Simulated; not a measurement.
# Charge state −1 of H_i (6-fold void) in AlH3 (Fd-3m)

Wanted: the geometry of H_i (6-fold void) at charge −1 in AlH3 (Fd-3m), and the states that it brings. We take a cell of 64 host atoms with 1 H put in.

Program: an electronic-structure code. Level of theory: plane-wave PAW DFT, PBEsol; relaxation and single points of a defect supercell at fixed charge in a uniform background. Results are calculated unless marked as measured.

## (1) The starting structure

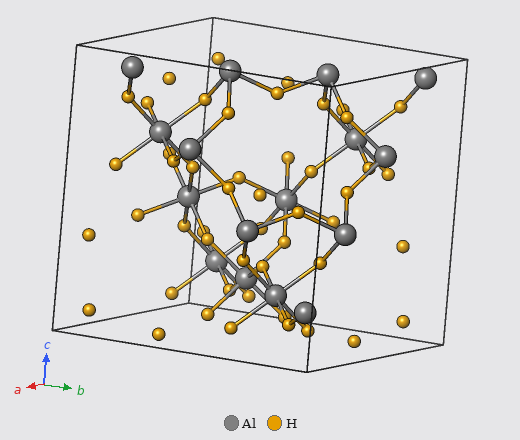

The starting structure, seen from a free direction (aluminium grey, hydrogen orange). Bonds to atoms that aren't drawn are left out.

The cell holds 65 atoms: 16 Al and 49 H. Its edges and angles: a = 9.021 Å, b = 9.021 Å, c = 9.021 Å, α = 90.0°, β = 90.0°, γ = 90.0°. It derives from AlH3 (space group Fd-3m). Nearest the centre at fractional (0.930, 0.930, 0.930): H65 at 0.00 Å, H30 at 2.29 Å, H39 at 2.29 Å, H21 at 2.29 Å, H52 at 2.30 Å, H60 at 2.30 Å, H44 at 2.30 Å, Al4 at 2.84 Å. The cell carries charge −1.

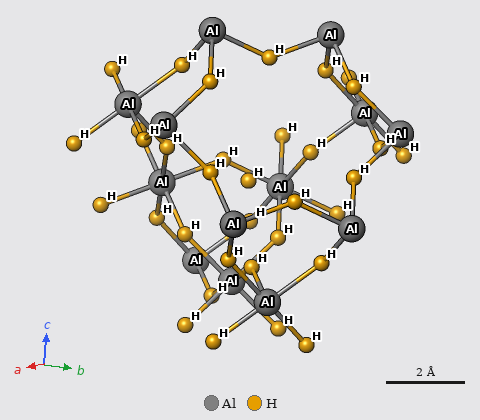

The atoms within 5 Å of the centre.

The host's dielectric constants go in as inputs: 3.61 for the electrons alone, 7.73 with the ions, from a response run on this crystal (DFPT, PBEsol) at that run's own cell.

The cell's shortest repeat is 9.0 Å.

## (2) Relaxing the atoms, PBEsol

Random displacements of about 0.05 Å break the site symmetry at the start, so that the relaxation can reach a distorted minimum if there is one. Forces are taken at one point at (¼, ¼, ¼). The cell holds 1 electron more than the neutral one, with a uniform background that keeps it neutral on the whole.

The input, qm1.relax/input.yaml:

```yaml
crystal:
  lattice:
    - [9.02102757, 0.0, 0.0]
    - [0.0, 9.02102757, 0.0]
    - [0.0, 0.0, 9.02102757]
  atoms:
    - { symbol: Al, position: [0.125, 0.375, 0.875] }
    - { symbol: Al, position: [0.125, 0.875, 0.375] }
    - { symbol: Al, position: [0.625, 0.375, 0.375] }
    - { symbol: Al, position: [0.625, 0.875, 0.875] }
    - { symbol: Al, position: [0.375, 0.125, 0.875] }
    - { symbol: Al, position: [0.375, 0.625, 0.375] }
    - { symbol: Al, position: [0.875, 0.125, 0.375] }
    - { symbol: Al, position: [0.875, 0.625, 0.875] }
    - { symbol: Al, position: [0.375, 0.375, 0.625] }
    - { symbol: Al, position: [0.375, 0.875, 0.125] }
    - { symbol: Al, position: [0.875, 0.375, 0.125] }
    - { symbol: Al, position: [0.875, 0.875, 0.625] }
    - { symbol: Al, position: [0.125, 0.125, 0.625] }
    - { symbol: Al, position: [0.125, 0.625, 0.125] }
    - { symbol: Al, position: [0.625, 0.125, 0.125] }
    - { symbol: Al, position: [0.625, 0.625, 0.625] }
    - { symbol: H, position: [0.0, 0.0, 0.30329928] }
    - { symbol: H, position: [0.0, 0.5, 0.80329928] }
    - { symbol: H, position: [0.5, 0.0, 0.80329928] }
    - { symbol: H, position: [0.5, 0.5, 0.30329928] }
    - { symbol: H, position: [0.0, 0.0, 0.69670072] }
    - { symbol: H, position: [0.0, 0.5, 0.19670072] }
    - { symbol: H, position: [0.5, 0.0, 0.19670072] }
    - { symbol: H, position: [0.5, 0.5, 0.69670072] }
    - { symbol: H, position: [0.0, 0.30329928, 0.0] }
    - { symbol: H, position: [0.0, 0.80329928, 0.5] }
    - { symbol: H, position: [0.5, 0.30329928, 0.5] }
    - { symbol: H, position: [0.5, 0.80329928, 0.0] }
    - { symbol: H, position: [0.0, 0.19670072, 0.5] }
    - { symbol: H, position: [0.0, 0.69670072, 0.0] }
    - { symbol: H, position: [0.5, 0.19670072, 0.0] }
    - { symbol: H, position: [0.5, 0.69670072, 0.5] }
    - { symbol: H, position: [0.30329928, 0.0, 0.0] }
    - { symbol: H, position: [0.30329928, 0.5, 0.5] }
    - { symbol: H, position: [0.80329928, 0.0, 0.5] }
    - { symbol: H, position: [0.80329928, 0.5, 0.0] }
    - { symbol: H, position: [0.19670072, 0.0, 0.5] }
    - { symbol: H, position: [0.19670072, 0.5, 0.0] }
    - { symbol: H, position: [0.69670072, 0.0, 0.0] }
    - { symbol: H, position: [0.69670072, 0.5, 0.5] }
    - { symbol: H, position: [0.25, 0.25, 0.94670072] }
    - { symbol: H, position: [0.25, 0.75, 0.44670072] }
    - { symbol: H, position: [0.75, 0.25, 0.44670072] }
    - { symbol: H, position: [0.75, 0.75, 0.94670072] }
    - { symbol: H, position: [0.25, 0.25, 0.55329928] }
    - { symbol: H, position: [0.25, 0.75, 0.05329928] }
    - { symbol: H, position: [0.75, 0.25, 0.05329928] }
    - { symbol: H, position: [0.75, 0.75, 0.55329928] }
    - { symbol: H, position: [0.25, 0.44670072, 0.75] }
    - { symbol: H, position: [0.25, 0.94670072, 0.25] }
    - { symbol: H, position: [0.75, 0.44670072, 0.25] }
    - { symbol: H, position: [0.75, 0.94670072, 0.75] }
    - { symbol: H, position: [0.25, 0.05329928, 0.75] }
    - { symbol: H, position: [0.25, 0.55329928, 0.25] }
    - { symbol: H, position: [0.75, 0.05329928, 0.25] }
    - { symbol: H, position: [0.75, 0.55329928, 0.75] }
    - { symbol: H, position: [0.44670072, 0.25, 0.75] }
    - { symbol: H, position: [0.44670072, 0.75, 0.25] }
    - { symbol: H, position: [0.94670072, 0.25, 0.25] }
    - { symbol: H, position: [0.94670072, 0.75, 0.75] }
    - { symbol: H, position: [0.05329928, 0.25, 0.75] }
    - { symbol: H, position: [0.05329928, 0.75, 0.25] }
    - { symbol: H, position: [0.55329928, 0.25, 0.25] }
    - { symbol: H, position: [0.55329928, 0.75, 0.75] }
  supercell: [1, 1, 1]
  defects:
    - { interstitial: { symbol: H, position: [0.93009, 0.93009, 0.93009] } }
total_charge: -1
basis:
  ecutwfc: 420
  xc_grid: 2
hamiltonian:
  xc: pbesol
kpoints:
  mp_grid: { grid: [1, 1, 1], shift: [0.25, 0.25, 0.25] }
scf:
  occupations: { method: fixed }
  max_iter: 60
output:
  forces: true
  charged_corrections: { epsilon: 3.61, static_epsilon: 7.73 }
relax:
  f_tol: 0.02
  max_steps: 80
  random_displacement: { amplitude: 0.05, seed: 6831 }
checkpoint:
  write: "../qm1.relax.run"
  compress: false
  write_wavefunctions: true
  write_every: 100000
```

Command:

```sh
$ dft run input.yaml --threads 4 --pin off --max-ram 7536MiB --backend cpu --events-out ev --progress --plain --runs-dir out
```

Numbers of over 12 decimals in the logs are rounded to 6 here.

The program printed:

```text
[... repeated set-up lines and file paths are left out, and long positions are rounded to six places ...]
Engine: dft, aarch64-unknown-linux-gnu
Pseudopotentials: kind: paw
Pseudopotential: Al, paw, valence charge 3, recommended cutoff 420 eV (normal), Al.paw
Pseudopotential: H, paw, valence charge 1, recommended cutoff 420 eV (normal), H.paw
Functional definition: PBEsol
  exchange = pbesol_x
  correlation = pbesol_c
Crystal: 65 atoms, lattice volume = 734.122 Å³
Basis set: ecut = 420 eV, 14363 PW (Γ), exchange–correlation on 128×128×128 points (8 copies of the dense FFT grid, shifted against one another)
Bands: 114, of which v1, the nominal top of the filled ones, is band 49 counted from 1 (48 counted from 0)
Symmetry: 1 space group operations
k-points: 1
Non-local potential: Al, projectors of the file, l = 0: 2, l = 1: 2, l = 2: 1
Non-local potential: H, projectors of the file, l = 0: 2, l = 1: 1
PAW form: soft (Blöchl's): semilocal exchange-correlation on the pseudo side does not see the compensation charge
PAW frozen core: Al, regenerated for the run's functional, and the local potential with it (the file was generated under x = pbe(κ = 0.804, μ = 0.219515), c = pbe(β = 0.066725))
PAW one-centre angular grid: Al, 110 points (default); XC on 64 Gauss nodes
PAW one-centre angular grid: H, 110 points (default); XC on 64 Gauss nodes
Initial density: superposition of atomic densities (neutral atoms scaled as one to the charged cell's electrons: chi_scale 0, normalization atom), corrected by the library's trained network
Initial wavefunctions: pseudopotential atomic-orbital guess
Functional: x = pbesol(κ = 0.804, μ = 0.123457), c = pbesol(β = 0.046)
SCF iter   1: F=—  HF=-9154.901080 eV  |F-HF|=—  |Δ(HF+E_count)|=         —  Δρ=1.24e-2  dr2=2.00e0  ethr=1.77e-3  ⟨swp⟩=5.0  Hψ=389  notcnv=0  defer=62
preconditioner: auto → Resta (q_TF=auto, 1.950 Å⁻¹)  ε∞=2.6  [insulator: Δε(μ)=2.340 eV  Ē_g=10.755 eV  n_scr=80 (ndim 8)  ℏωp=13.6 eV  f_vac=0.141  ε∞_Penn≈2.6  vacuum switching on, ρ_ref=8.4e-3 e/Å³]
SCF iter   2: F=—  HF=-9154.322183 eV  |F-HF|=—  |Δ(HF+E_count)|=   5.79e-1  Δρ=4.77e-3  dr2=1.79e-1  ethr=1.77e-3  ⟨swp⟩=2.0  Hψ=123  notcnv=0  defer=61
SCF iter   3: F=—  HF=-9154.289030 eV  |F-HF|=—  |Δ(HF+E_count)|=   3.32e-2  Δρ=1.73e-3  dr2=2.35e-2  ethr=1.82e-4  ⟨swp⟩=2.0  Hψ=125  notcnv=0  defer=63
SCF iter   4: F=—  HF=-9154.290012 eV  |F-HF|=—  |Δ(HF+E_count)|=   9.82e-4  Δρ=2.65e-4  dr2=1.18e-3  ethr=2.39e-5  ⟨swp⟩=3.0  Hψ=107  notcnv=0  defer=63
SCF iter   5: F=—  HF=-9154.290947 eV  |F-HF|=—  |Δ(HF+E_count)|=   9.35e-4  Δρ=1.48e-4  dr2=3.20e-4  ethr=1.20e-6  ⟨swp⟩=4.0  Hψ=106  notcnv=0  defer=61
SCF iter   6: F=-9154.290938 eV  HF=-9154.290932 eV  |F-HF|=5.13e-6  |Δ(HF+E_count)|=   1.45e-5  Δρ=1.73e-5  dr2=4.68e-6  ethr=1.02e-8  ⟨swp⟩=4.0  Hψ=274  notcnv=0
SCF 1 converged in 6 iterations: F = -9154.290938 eV  dr2 = 4.68e-6
  greatest PAW one-centre occupation: 0.407 electrons in one spin orbital (limit 2), on the Al atom at site 13 (counted from 0), in its partial waves of l = 0
relax step   1: F+E_penalty+E_count = -9154.29093754 eV  Δ(F+E_penalty+E_count) = +0.000e0 eV  max|allowed force component| = 1.150e0 eV/Å  Δτ_max = 0.0000 Å  (6 SCF iters, dr2 threshold 1.00e-5 eV, accepted)
[... the SCF cycles and remarks between the steps are left out from here to the last step ...]
relax step   2: F+E_penalty+E_count = -9154.92179959 eV  Δ(F+E_penalty+E_count) = -6.309e-1 eV  max|allowed force component| = 4.735e-1 eV/Å  Δτ_max = 0.1110 Å  (5 SCF iters, dr2 threshold 8.27e-5 eV, accepted)
relax step   3: F+E_penalty+E_count = -9155.04421082 eV  Δ(F+E_penalty+E_count) = -1.224e-1 eV  max|allowed force component| = 4.201e-1 eV/Å  Δτ_max = 0.2000 Å  (6 SCF iters, dr2 threshold 1.40e-5 eV, accepted)
relax step   4: F+E_penalty+E_count = -9155.21632075 eV  Δ(F+E_penalty+E_count) = -1.721e-1 eV  max|allowed force component| = 4.282e-1 eV/Å  Δτ_max = 0.1982 Å  (6 SCF iters, dr2 threshold 2.99e-5 eV, accepted)
relax step   5: F+E_penalty+E_count = -9155.41990157 eV  Δ(F+E_penalty+E_count) = -2.036e-1 eV  max|allowed force component| = 4.904e-1 eV/Å  Δτ_max = 0.1973 Å  (6 SCF iters, dr2 threshold 1.00e-4 eV, accepted)
relax step   6: F+E_penalty+E_count = -9155.62153026 eV  Δ(F+E_penalty+E_count) = -2.016e-1 eV  max|allowed force component| = 2.811e-1 eV/Å  Δτ_max = 0.1961 Å  (6 SCF iters, dr2 threshold 1.00e-4 eV, accepted)
relax step   7: F+E_penalty+E_count = -9155.75033528 eV  Δ(F+E_penalty+E_count) = -1.288e-1 eV  max|allowed force component| = 2.194e-1 eV/Å  Δτ_max = 0.1953 Å  (5 SCF iters, dr2 threshold 2.60e-5 eV, accepted)
relax step   8: F+E_penalty+E_count = -9155.81788995 eV  Δ(F+E_penalty+E_count) = -6.755e-2 eV  max|allowed force component| = 8.731e-2 eV/Å  Δτ_max = 0.2000 Å  (5 SCF iters, dr2 threshold 1.58e-5 eV, accepted)
relax step   9: F+E_penalty+E_count = -9155.82606786 eV  Δ(F+E_penalty+E_count) = -8.178e-3 eV  max|allowed force component| = 1.148e-1 eV/Å  Δτ_max = 0.0759 Å  (5 SCF iters, dr2 threshold 1.21e-6 eV, accepted)
relax step  10: F+E_penalty+E_count = -9155.83177697 eV  Δ(F+E_penalty+E_count) = -5.709e-3 eV  max|allowed force component| = 1.536e-2 eV/Å  Δτ_max = 0.0241 Å  (5 SCF iters, dr2 threshold 2.09e-6 eV, accepted)
iter 1 solved again at ethr=1.64e-10 eV; its pass at ethr=3.10e-3 eV (dr2=1.61e-7 eV) is discarded
SCF iter   1: F=—  HF=-9155.831634 eV  |F-HF|=—  |Δ(HF+E_count)|=         —  Δρ=3.00e-6  dr2=1.62e-7  ethr=1.64e-10  ⟨swp⟩=1.0  Hψ=279  notcnv=0  defer=58
SCF iter   2: F=—  HF=-9155.831777 eV  |F-HF|=—  |Δ(HF+E_count)|=   1.43e-4  Δρ=1.62e-6  dr2=4.39e-8  ethr=1.02e-10  ⟨swp⟩=2.0  Hψ=272  notcnv=0
SCF iter   3: F=-9155.831777 eV  HF=-9155.831777 eV  |F-HF|=1.46e-8  |Δ(HF+E_count)|=   8.33e-8  Δρ=5.89e-7  dr2=7.07e-9  ethr=4.48e-11  ⟨swp⟩=1.0  Hψ=223  notcnv=0
SCF 11 converged in 3 iterations: F = -9155.831777 eV  dr2 = 7.07e-9
relax step  11: F+E_penalty+E_count = -9155.83177702 eV  Δ(F+E_penalty+E_count) = -5.110e-8 eV  max|allowed force component| = 1.534e-2 eV/Å  Δτ_max = 0.0000 Å  (3 SCF iters, accepted)
NSCF: frozen V_eff on 1 k-points
the band table was solved once a step of the walk had ended and its energy, with any forces and stress, was formed, with the checks that follow a solve (893 applications of the Hamiltonian). They found nothing against the state; [...]
SCF converged after 3 iterations
Free energy (F): -9155.831777 eV
Harris-Foulkes:  -9155.831777 eV  (|F-HF|=1.46e-8)
Internal energy: -9155.831777 eV  (E = F + TS)
E sigma→0 (E₀):  -9155.831777 eV
Fermi energy:    0.305789 eV
--- Per-component energies (eV) ---
  E_band       = -381.263515
  E_kinetic    = 1068.289834
  E_local      = -1611.307717  (includes V_loc(G=0)·N_el)
  E_nonlocal   = 227.724942
  E_hartree    = 532.644796
  E_xc         = -1072.653699
  E_vxc        = -1042.788289  (∫ρ·V_xc dr)
  E_paw        = -7299.668475  (= ΣΔE_a)
  E_vpaw       = -88.411089  (= ΣTr[D̂ρ^β])
  E_aug_tail   = -0.061015  (compensation charges beyond the density's cutoff)
  E_ewald      = -1001.106667
  E_core_change = 0.306224  (= ΣΔE_core)
  E_smearing   = -0.000000  (= −TS)
  E_closure    = 0.000000  (closes the sum)
  E_deformation_potential = -7.495980  (in the stress; not in F)
  Σ components = -9155.831777   (vs F -9155.831777, Δ=0.00e0)
--- Forces (eV/Å), atoms counted from 1 ---
  atom   1  Al    -0.01212088    -0.00228934    -0.00516155
  atom   2  Al    -0.01100146    -0.00510999     0.00025323
  [... 1 atom left out ...]
  atom   4  Al     0.01295645     0.01028175     0.00666394
  [... 3 atoms left out ...]
  atom   8  Al    -0.00042110     0.00872357    -0.00269434
  [... 3 atoms left out ...]
  atom  12  Al     0.00222334    -0.00026165     0.00828376
  [... 8 atoms left out ...]
  atom  21  H     -0.00664458     0.00263426     0.00229382
  [... 8 atoms left out ...]
  atom  30  H     -0.00791181     0.00175711     0.00448494
  [... 8 atoms left out ...]
  atom  39  H      0.00166535     0.00003059    -0.00023157
  [... 4 atoms left out ...]
  atom  44  H      0.00420540    -0.00536111     0.00634180
  [... 7 atoms left out ...]
  atom  52  H     -0.00038497     0.00577477    -0.00445759
  [... 7 atoms left out ...]
  atom  60  H      0.00021487     0.00342184     0.00217251
  [... 4 atoms left out ...]
  atom  65  H     -0.00546634    -0.00057086    -0.00046751
  max |Σ_I F_I| component: 2.15e-5 eV/Å
--- Charged-cell corrections in eV (Makov–Payne, q = -1.000 e, ε = 7.730) ---
  F (periodic)     = -9155.831777  (uncorrected; the corrections below are reported, never added to it)
  E_corr1          = +0.292948  (monopole, q²α_M/2εL)
  F Makov-Payne    = -9155.538829  (F + E_corr1; no measured alignment; for a localised charge, not one spread in a band: unchecked)
  no potential alignment in this run, which stands beside a crystal: run the host's input off dft write-host-input, and read the two finished runs by dft place-levels (neither reads a slab, a wire or a sheet, whose cell leaves a vacuum)
--- Band table (eV) ---
  k-point 0: bands = ["-8.9355", "-8.5198", "-8.3250", "-8.3245", [... 106 left out ...] "9.4950", "9.8359", "9.8579", "9.8590"]
--- Relaxed structure (11 steps of the walk, 11 accepted, 0 SCFs on fresh bases) ---
  F+E_penalty+E_count = -9155.83177702 eV   max|allowed force component| = 1.534e-2 eV/Å
  atoms:
    - { symbol: Al, position: [0.124686, 0.378448, 0.878980] }
    - { symbol: Al, position: [0.124589, 0.878983, 0.378447] }
    [... 1 atom left out ...]
    - { symbol: Al, position: [0.645947, 0.871015, 0.871338] }
    [... 3 atoms left out ...]
    - { symbol: Al, position: [0.872030, 0.646044, 0.870938] }
    [... 3 atoms left out ...]
    - { symbol: Al, position: [0.872162, 0.870636, 0.646206] }
    [... 8 atoms left out ...]
    - { symbol: H, position: [-0.000891, -0.003074, 0.708249] }
    [... 8 atoms left out ...]
    - { symbol: H, position: [-0.000912, 0.708038, -0.002931] }
    [... 8 atoms left out ...]
    - { symbol: H, position: [0.708701, -0.002454, -0.002094] }
    [... 4 atoms left out ...]
    - { symbol: H, position: [0.708140, 0.708282, 0.964049] }
    [... 7 atoms left out ...]
    - { symbol: H, position: [0.708692, 0.963858, 0.708768] }
    [... 7 atoms left out ...]
    - { symbol: H, position: [0.965118, 0.706640, 0.706781] }
    [... 4 atoms left out ...]
    - { symbol: H, position: [0.853936, 0.851596, 0.852144] }
```

The job ended after 28 s (4 threads of Arm Neoverse V1, shared host; peak memory 0.78 GiB).

The steps of the relaxation:

```
step  energy less that of the first step (eV)  largest force component (eV/Å)
   1                                   0.0000                          1.1504
   2                                  -0.6309                          0.4735
   3                                  -0.7533                          0.4201
   4                                  -0.9254                          0.4282
   5                                  -1.1290                          0.4904
   6                                  -1.3306                          0.2811
   7                                  -1.4594                          0.2194
   8                                  -1.5270                          0.0873
   9                                  -1.5351                          0.1148
  10                                  -1.5408                          0.0154
  11                                  -1.5408                          0.0153
```

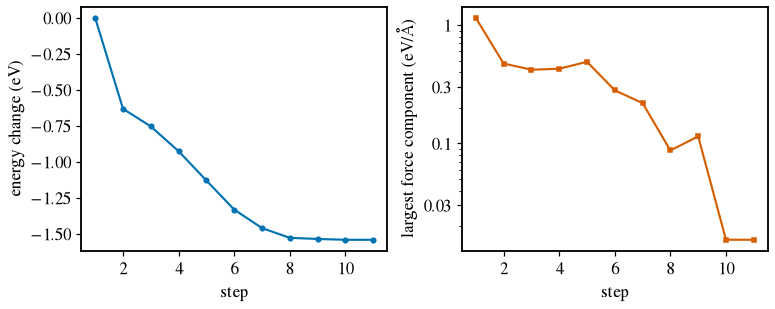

Energy and largest force along the relaxation.

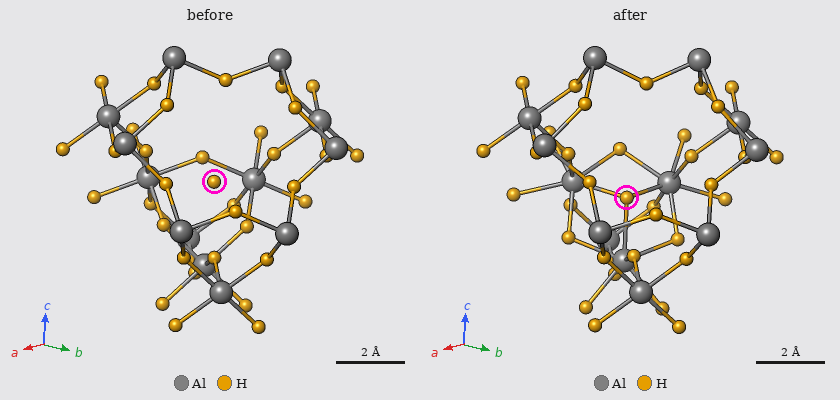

Before and after: the atoms that start within 5 Å of the centre. H65, which moves most, is ringed if it is among them.

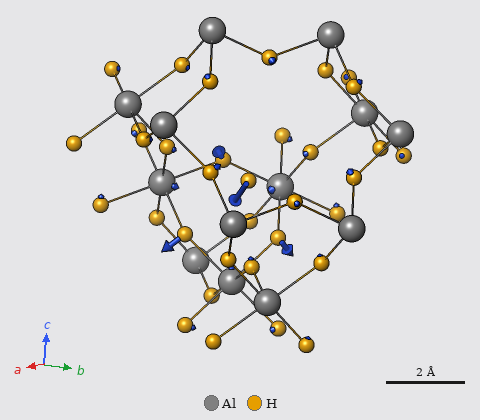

Displacements in the relaxation from the typed sites near the centre, scaled, the mean shift taken out; the longest in the cell stands for 1.21 Å.

The atoms that moved most (Å, from the sites as typed, ahead of the random displacement, the mean shift of all atoms taken out):

```
atom      dx      dy      dz  length
 H65  -0.688  -0.706  -0.702   1.210
 H60   0.165  -0.389  -0.388   0.574
 H44  -0.379  -0.374   0.158   0.555
 H52  -0.374   0.157  -0.371   0.549
Al12  -0.027  -0.037   0.193   0.198
 Al8  -0.028   0.192  -0.035   0.197
 Al4   0.188  -0.034  -0.032   0.194
 H25   0.118  -0.031   0.121   0.172
```

The largest force component ends at 0.0153 eV/Å, within the tolerance of 0.02 eV/Å. The energy fell by 1.54 eV, counted from the randomly displaced start.

Neighbours of H65 at the end:

```
atom  distance (Å)
 Al8         1.869
Al12         1.873
 Al4         1.892
 H52         2.101
 H44         2.102
 H60         2.106
 H30         2.259
 H21         2.262
 H39         2.276
```

(Part 1 of 2 ends here.)

[Logs are printed without paths, hosts, clocks, repeated set-up lines and the standing remarks that a program may print on its own settings, such as how far it seeks lower states.]

[Hosts, paths, dates, database ids (printed as entryN), source tags and the programs' standing remarks are cut or masked in the printed files.]

[A defect's name tells the site on which it was built; relaxed atoms can leave that site.]

[For some hosts the program warned that the k-mesh of the response run may be too coarse for force constants and the static dielectric constant; such warnings are not shown here.]
